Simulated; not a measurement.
# I: how the settings move a relaxation

How sensitive is a relaxation of I to its settings? A reference run comes first, then one run with altered input.

Method: reference: DFT, PBEsol, PAW with the program's default frozen-core files, scalar-relativistic; relaxation of cell and atoms.

**1. The structure to begin with**

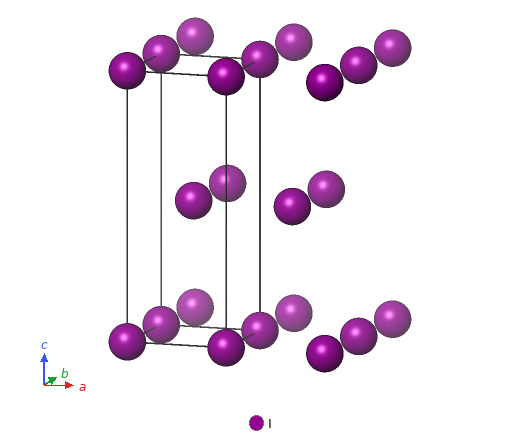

The starting structure, seen slightly off an axis (iodine purple). 2×2×1 cells are drawn. Atoms on the faces are drawn again on the opposite ones. The cell drawn here is the conventional one, which holds 2 of the cells typed in the input.

Structure file:

```cif
data_structure
_symmetry_space_group_name_H-M 'I4/mmm'
_symmetry_Int_Tables_number 139
_cell_length_a 3.2349
_cell_length_b 3.2349
_cell_length_c 8.5296
_cell_angle_alpha 90.000
_cell_angle_beta 90.000
_cell_angle_gamma 90.000
_cell_volume 89.26
loop_
_atom_site_label
_atom_site_type_symbol
_atom_site_symmetry_multiplicity
_atom_site_Wyckoff_symbol
_atom_site_fract_x
_atom_site_fract_y
_atom_site_fract_z
_atom_site_occupancy
I1 I 2 a 0.00000 0.00000 0.00000 1
```

**2. Reference**

The input, input.yaml:

```yaml
crystal:
  lattice:
    - [-1.617456, 1.617456, 4.264808]
    - [1.617456, -1.617456, 4.264808]
    - [1.617456, 1.617456, -4.264808]
  atoms:
    - { symbol: I, position: [0.0, 0.0, 0.0] }
kpoints:
  mp_grid: { grid: [14, 14, 14] }
scf:
  occupations: { method: fermi_dirac, width: 0.05 }
hamiltonian:
  xc: pbesol
  pseudopotentials: { kind: paw }
relax:
  f_tol: 0.002
  max_steps: 80
  cell: {}
output:
  forces: true
  stress: true
  write_density: true
  write_potential: true
  elf: true
  volumetric_format: npy
```

Command:

```bash
$ dft run input.yaml --threads 1 --pin off --max-ram 3072MiB --backend cpu --events-out ev --progress --plain --runs-dir out
```

Excerpt of the output:

```text
[...]
Basis set: ecut = 420 eV, 891 PW (Γ), exchange–correlation on 72×72×72 points (8 copies of the dense FFT grid, shifted against one another)
[...]
k-points: 244 of 2744
[...]
SCF iter   1: F=—  HF=-7432.194429 eV  |F-HF|=—  |Δ(HF+E_count)|=         —  Δρ=1.29e-3  dr2=5.39e-4  ethr=1.77e-3  ⟨swp⟩=6.1  Hψ=21162  notcnv=0
preconditioner: auto → none  [metal: Δε(μ)=0.136 eV  Ē_g=12.934 eV  σ=0.050 eV  W_gap=0.47  n_scr=10 (ndim 8)  ℏωp=14.7 eV  f_vac=0.193  D(μ)=0.47/eV (n_scr^D=0)  sad-step TF]
SCF iter   2: F=—  HF=-7432.194106 eV  |F-HF|=—  |Δ(HF+E_count)|=   3.23e-4  Δρ=1.13e-3  dr2=5.60e-4  ethr=3.17e-6  ⟨swp⟩=2.0  Hψ=7281  notcnv=0
[...]
relax step   1: F+E_penalty+E_count = -7432.19418502 eV  Δ(F+E_penalty+E_count) = +0.000e0 eV  max|allowed force component| = 0.000e0 eV/Å  Δτ_max = 0.0000 Å  P = -1.471 GPa  Ω = 44.630 Å³  (6 SCF iters, dr2 threshold 1.00e-7 eV, accepted)
[...]
Basis set: ecut = 420 eV, 795 PW (Γ), exchange–correlation on 72×72×72 points (8 copies of the dense FFT grid, shifted against one another)
[...]
relax step   2: F+E_penalty+E_count = -7432.20636763 eV  Δ(F+E_penalty+E_count) = -1.218e-2 eV  max|allowed force component| = 0.000e0 eV/Å  Δτ_max = 0.0000 Å  P = -0.272 GPa  Ω = 42.638 Å³  energy of the carried Pulay correction = +2.597e-4 eV  (4 SCF iters, 
[...]
Basis set: ecut = 420 eV, 793 PW (Γ), exchange–correlation on 72×72×72 points (8 copies of the dense FFT grid, shifted against one another)
[...]
relax step   3: F+E_penalty+E_count = -7432.20856806 eV  Δ(F+E_penalty+E_count) = -2.200e-3 eV  max|allowed force component| = 0.000e0 eV/Å  Δτ_max = 0.0000 Å  P = -0.036 GPa  Ω = 41.757 Å³  energy of the carried Pulay correction = +3.739e-4 eV  (4 SCF iters, 
[...]
Basis set: ecut = 420 eV, 769 PW (Γ), exchange–correlation on 72×72×72 points (8 copies of the dense FFT grid, shifted against one another)
[...]
relax step   4: F+E_penalty+E_count = -7432.21497735 eV  Δ(F+E_penalty+E_count) = -6.409e-3 eV  max|allowed force component| = 0.000e0 eV/Å  Δτ_max = 0.0000 Å  P = +0.198 GPa  Ω = 39.478 Å³  energy of the carried Pulay correction = +6.821e-4 eV  (5 SCF iters, 
[...]
Basis set: ecut = 420 eV, 761 PW (Γ), exchange–correlation on 72×72×72 points (8 copies of the dense FFT grid, shifted against one another)
[...]
relax step   5: F+E_penalty+E_count = -7432.21808710 eV  Δ(F+E_penalty+E_count) = -3.110e-3 eV  max|allowed force component| = 0.000e0 eV/Å  Δτ_max = 0.0000 Å  P = +0.218 GPa  Ω = 37.522 Å³  energy of the carried Pulay correction = +9.696e-4 eV  (5 SCF iters, 
[...]
SCF iter   6: F=-7432.217530 eV  HF=-7432.217530 eV  |F-HF|=1.82e-12  |Δ(HF+E_count)|=  4.73e-11  Δρ=9.19e-8  dr2=6.85e-12  ethr=1.00e-12  ⟨swp⟩=5.4  Hψ=16202  notcnv=0
[...]
relax step   7: F+E_penalty+E_count = -7432.21753024 eV  Δ(F+E_penalty+E_count) = +7.032e-4 eV  max|allowed force component| = 0.000e0 eV/Å  Δτ_max = 0.0000 Å  P = +0.002 GPa  Ω = 37.878 Å³  stress off target by 2.28e-3 GPa  SCF on the basis re-selected at thi
[...]
SCF converged after 6 iterations
Free energy (F): -7432.217530 eV
[...]
E sigma→0 (E₀):  -7432.215613 eV
[...]
Fermi energy:    6.836257 eV
[...]
  P = ⅓ Tr σ = 0.0022 GPa (0.022 kbar)
[...]
--- Relaxed structure (6 steps of the walk, 6 accepted, 1 SCFs on fresh bases) ---
[...]
```

Wall time 69 s (1 thread of Intel Xeon Platinum 8259CL at 2.50GHz (Skylake/Cascade Lake), shared host); peak memory 0.53 GiB.

**3. Variant: mixing.algorithm broyden, mixing.beta 0.9, mixing.ndim 8, scf.algorithm direct_min**

input.yaml: that of step 2 with these lines changed.

```diff
@@ -11,2 +11,4 @@
   occupations: { method: fermi_dirac, width: 0.05 }
+  mixing: { algorithm: broyden, beta: 0.9, ndim: 8 }
+  algorithm: direct_min
 hamiltonian:
@@ -21,5 +23 @@
   stress: true
-  write_density: true
-  write_potential: true
-  elf: true
-  volumetric_format: npy
```

Command:

```bash
$ dft run input.yaml --threads 1 --pin off --max-ram 3072MiB --backend cpu --events-out ev --progress --plain --runs-dir out
```

The log of the run, cut to the lines that bear on the results:

```text
[...]
Pseudopotentials: kind: paw
Pseudopotential: I, paw, valence charge 17, recommended cutoff 420 eV (normal), I.paw
Functional definition: PBEsol
[...]
Crystal: 1 atoms, lattice volume = 44.630 Å³
Basis set: ecut = 420 eV, 891 PW (Γ), FFT grids on a1+a3, a2+a3, a3, exchange–correlation on 48×48×72 points (8 copies of the dense FFT grid, shifted against one another)
Bands: 13, of which v1, the nominal top of the filled ones, is band 9 counted from 1 (8 counted from 0)
Symmetry: 16 space group operations
Space group: I4/mmm (ITA 139), of the structure as read, at distance tolerance 3.5e-5 Å
k-points: 244 of 2744
[...]
SCF iter   1: F=—  HF=-7432.193950 eV  |F-HF|=—  |Δ(HF+E_count)|=         —  Δρ=1.68e-3  dr2=9.70e-4  ethr=1.77e-3  ⟨swp⟩=10.6  Hψ=15920  notcnv=0
[...]
relax step   1: F+E_penalty+E_count = -7432.19418502 eV  Δ(F+E_penalty+E_count) = +0.000e0 eV  max|allowed force component| = 0.000e0 eV/Å  Δτ_max = 0.0000 Å  P = -1.472 GPa  Ω = 44.630 Å³  (4 SCF iters, dr2 threshold 1.00e-7 eV, accepted)
[...]
relax step   6: F+E_penalty+E_count = -7432.21823347 eV  Δ(F+E_penalty+E_count) = -1.461e-4 eV  max|allowed force component| = 0.000e0 eV/Å  Δτ_max = 0.0000 Å  P = +0.011 GPa  Ω = 37.878 Å³  energy of the carried Pulay correction = +9.123e-4 eV  (3 SCF iters, dr2 threshold 1.00e-7 eV, accepted)
[...]
relax step   7: F+E_penalty+E_count = -7432.21753020 eV  Δ(F+E_penalty+E_count) = +7.033e-4 eV  max|allowed force component| = 0.000e0 eV/Å  Δτ_max = 0.0000 Å  P = +0.002 GPa  Ω = 37.878 Å³  stress off target by 2.30e-3 GPa  SCF on the basis re-selected at this cell (its energy is not [...]
SCF converged after 5 iterations
Stability not checked: this state was not tested for a lower state beside it, because a direct minimisation reached the state, and no test of it is asked (direct_minimisation; see scf.lower_state_search)
Free energy (F): -7432.217530 eV
[...]
E sigma→0 (E₀):  -7432.215613 eV
Entropy (-TS):   -0.003835 eV (-3.835 meV/atom)
Fermi energy:    6.836182 eV
[...]
--- Forces (eV/Å), atoms counted from 1 ---
  atom   1  I      0.00000000     0.00000000     0.00000000
[...]
--- Stress (GPa, compression-positive) ---
        0.002304       0.000000      -0.000000
        0.000000       0.002304       0.000000
       -0.000000      -0.000000       0.001892
  P = ⅓ Tr σ = 0.0022 GPa (0.022 kbar)
--- Band table (eV; the first three rows and the last of 244) ---
  k-point 0: bands = ["-38.6507", "-38.6219", "-38.4247", "-38.4247", "-38.3709", "-7.4908", "4.8350", "7.7521", "7.7521", "11.1689", "14.2647", "15.1049", "18.8696"]
[...]
--- Relaxed structure (6 steps of the walk, 6 accepted, 1 SCFs on fresh bases) ---
  F+E_penalty+E_count = -7432.21753020 eV   max|allowed force component| = 0.000e0 eV/Å   (the final SCF, on the basis selected at the relaxed cell)
  cell:  # Å, volume = 37.8779 Å³
    - [-1.586280344976734, 1.586280344976734, 3.7632723027007353]
    - [1.586280344976734, -1.586280344976734, 3.7632723027007353]
    - [1.586280344976734, 1.586280344976734, -3.7632723027007353]
  atoms:
    - { symbol: I, position: [0.0, 0.0, 0.0] }
```

It took 70 s on 1 thread of Intel Xeon Platinum 8259CL at 2.50GHz (Skylake/Cascade Lake), shared host; peak memory 0.62 GiB.

The changed mixing and solver doesn't alter the result here (within 0.5 meV/atom).

**4. Comparison**

| run | ending | energy change | pressure (GPa) | gap (eV) | force (eV/Å) | cycles | time |
| --- | --- | --- | --- | --- | --- | --- | --- |
| reference | converged | 0 | 0.0 | 0.00 | 0.00 | 34 | 69 s (other work) |
| 1: mixing.algorithm broyden, mixing.beta 0.9, mixing.ndim 8, scf.algorithm direct_min | converged | 0.0 meV/atom | 0.0 | 0.00 | 0.00 | 26 | 70 s |

Times don't compare one to one where runs were asked for different outputs or read a saved state (see the inputs); cycles count all SCF loops of a run, searches for a lower state included, where those made up much of it.

With the changed mixing and solver the energy agrees within 0.5 meV/atom.
